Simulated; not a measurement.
Geometry relaxation of HCl

HCl, computed with RKS PBE0-D4/def2-TZVP.

Figures and captions count atoms from 1; the log counts them from 0 in places.

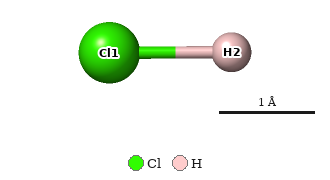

**Figure 1.** The structure as given in the input (ball-and-stick view, seen on its broad side; atoms are numbered from 1 in the order of the input).

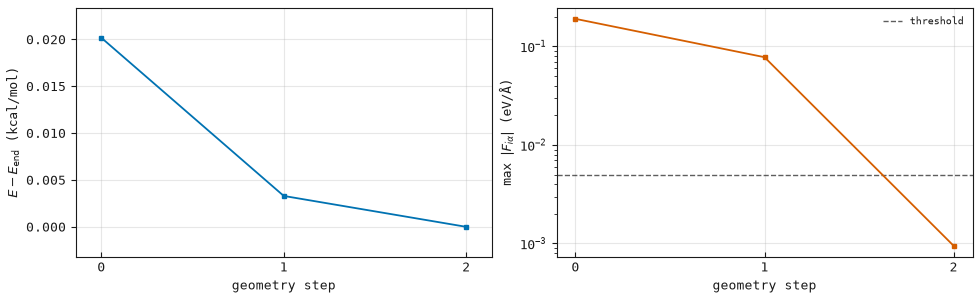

**Figure 2.** Progress of the relaxation, step by step (the first geometry is step 0 here and step 1 in the log). The atoms keep their places after the best rigid fit (all moves are under 0.005 Å). Distances before and after: Cl1–H2 1.286 → 1.279 Å. The energy falls by 0.02 kcal/mol in 2 geometry steps. The largest force component goes from 0.19 to 0.00095 eV/Å. (Atoms are counted from 1 in the order of the input.)

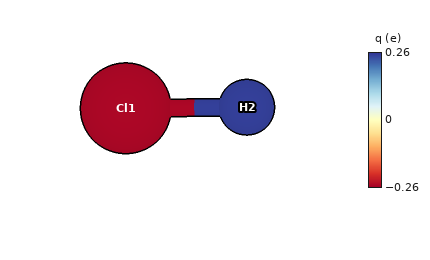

**Figure 3.** Mulliken charges, as the colour of each atom (ball-and-stick view, seen on its broad side; atoms are numbered from 1 in the order of the input; Mulliken charges depend strongly on the basis). By element: Cl −0.25 and H +0.25 e.

The input and output of the run follow.

Input:
```yaml
crystal:
  periodic: [false, false, false]
  atoms:
    - {symbol: Cl, position_ang: [1.949027, 1.949175, -2.677479]}
    - {symbol: H, position_ang: [0.903860, 1.364260, -2.208443]}
basis:
  gaussian: {orbitals: def2-TZVP}
hamiltonian: {xc: pbe0, dispersion: d4}
relax: {f_tol: 0.005, max_steps: 200}
```

Command:
```bash
dft run in.yaml --threads 8 --pin off --events-out ev --progress --plain --max-ram 19148MiB
```

The program's output:
```
Functional definition: PBE0
  name "PBE0"
  cite "Adamo & Barone, J. Chem. Phys. 110, 6158 (1999) doi:10.1063/1.478522"
  cite "Perdew, Burke & Ernzerhof, Phys. Rev. Lett. 77, 3865 (1996) doi:10.1103/PhysRevLett.77.3865"
  parent pbe
  parameter a = 0.25
  parameter kappa = 0.804
  parameter beta = 0.06672455060314922
  exchange = (1 - a)*pbe_x(kappa = kappa, mu = beta*pi^2/3) + a*exact_x
  correlation = pbe_c(beta = beta)
312 factors; their error is unknown
mean field evaluation 1: about -12535.0586 eV, gradient 9.4e0 eV
mean field evaluation 2: about -12535.1389 eV, gradient 8.7e0 eV
mean field evaluation 4: about -12535.2770 eV, gradient 2.2e-1 eV
mean field evaluation 8: about -12535.3156 eV, gradient 5.8e-4 eV
mean field -12535.31557750 eV, -460.6643507309 hartree, gradient 4.2e-5 eV, S^2 0.000000; 0 other end points of the search recorded, 0 dependent functions left out
the calculation of the forces begins
reference -12535.31559288 eV, -460.6643512962 hartree; 9, 9 occupied and 34, 34 virtual orbitals, 312 factors
relax step   1: F+E_penalty+E_count = -12535.32016124 eV  Δ(F+E_penalty+E_count) = +0.000e0 eV  max|allowed force component| = 1.908e-1 eV/Å  Δτ_max = 0.0000 Å  (21 SCF iters, accepted)
these checks for a lower state are left out or cut short: starts, cluster_reference, orbital_swaps, neighbouring_geometries, increment
312 factors; their error is unknown
mean field evaluation 16: about -12535.3163 eV, gradient 9.5e-6 eV
mean field -12535.31631265 eV, -460.6643777475 hartree, gradient 9.8e-6 eV, S^2 0.000000; 0 other end points of the search recorded, 0 dependent functions left out
the calculation of the forces begins
reference -12535.31632801 eV, -460.6643783120 hartree; 9, 9 occupied and 34, 34 virtual orbitals, 312 factors
relax step   2: F+E_penalty+E_count = -12535.32089293 eV  Δ(F+E_penalty+E_count) = -7.317e-4 eV  max|allowed force component| = 7.787e-2 eV/Å  Δτ_max = 0.0022 Å  (25 SCF iters, accepted)
these checks for a lower state are left out or cut short: starts, cluster_reference, orbital_swaps, neighbouring_geometries, increment
312 factors; their error is unknown
mean field -12535.31645841 eV, -460.6643831040 hartree, gradient 1.0e-5 eV, S^2 0.000000; 0 other end points of the search recorded, 0 dependent functions left out
the calculation of the forces begins
reference -12535.31647376 eV, -460.6643836679 hartree; 9, 9 occupied and 34, 34 virtual orbitals, 312 factors
relax step   3: F+E_penalty+E_count = -12535.32103629 eV  Δ(F+E_penalty+E_count) = -1.434e-4 eV  max|allowed force component| = 9.487e-4 eV/Å  Δτ_max = 0.0015 Å  (25 SCF iters, accepted)
312 factors; their error is unknown
mean field evaluation 32: about -12535.1427 eV, gradient 8.7e0 eV
mean field -12535.31645841 eV, -460.6643831040 hartree, gradient 1.0e-5 eV, S^2 0.000000; 1 other end points of the search recorded, 0 dependent functions left out
the calculation of the forces begins
reference -12535.31647376 eV, -460.6643836679 hartree; 9, 9 occupied and 34, 34 virtual orbitals, 312 factors
Total energy: -12535.32105164 eV, -460.6645519019 hartree
Atom 0 at     1.946005     1.947484    -2.676123 Å, force     0.000949     0.000531    -0.000426 eV/Å
Atom 1 at     0.906882     1.365951    -2.209799 Å, force    -0.000949    -0.000531     0.000426 eV/Å
Dipole moment:    -0.213383    -0.119417     0.095759 e Å
```

Trajectory as extended XYZ (Å, eV, eV/Å), 3 frames, from step=1 to step=3:
```
2
Properties=species:S:1:pos:R:3:forces:R:3 step=1 energy=-12535.32016
Cl    1.9490    1.9492   -2.6775   -0.1908  -0.1068   0.0856
H     0.9039    1.3643   -2.2084    0.1908   0.1068  -0.0856
2
Properties=species:S:1:pos:R:3:forces:R:3 step=2 energy=-12535.32089
Cl    1.9472    1.9482   -2.6767   -0.0779  -0.0436   0.0349
H     0.9057    1.3653   -2.2092    0.0779   0.0436  -0.0349
2
Properties=species:S:1:pos:R:3:forces:R:3 step=3 energy=-12535.32104
Cl    1.9460    1.9475   -2.6761    0.0009   0.0005  -0.0004
H     0.9069    1.3660   -2.2098   -0.0009  -0.0005   0.0004
```

Summary:

```tsv
quantity	value
outcome	converged
total energy	−12535.3211 eV
mean-field energy	−12535.3165 eV
dispersion energy	−0.0046 eV
SCF solution under orbital rotations	stable
largest force (length of the vector) at the end	0.001 eV/Å
dipole moment	1.26 D
hardware	8 threads of Arm Neoverse V1, 23 GiB of memory available, shared host
wall time	0.55 s (CPU time 1.9 s)
peak memory	0.53 GiB
```
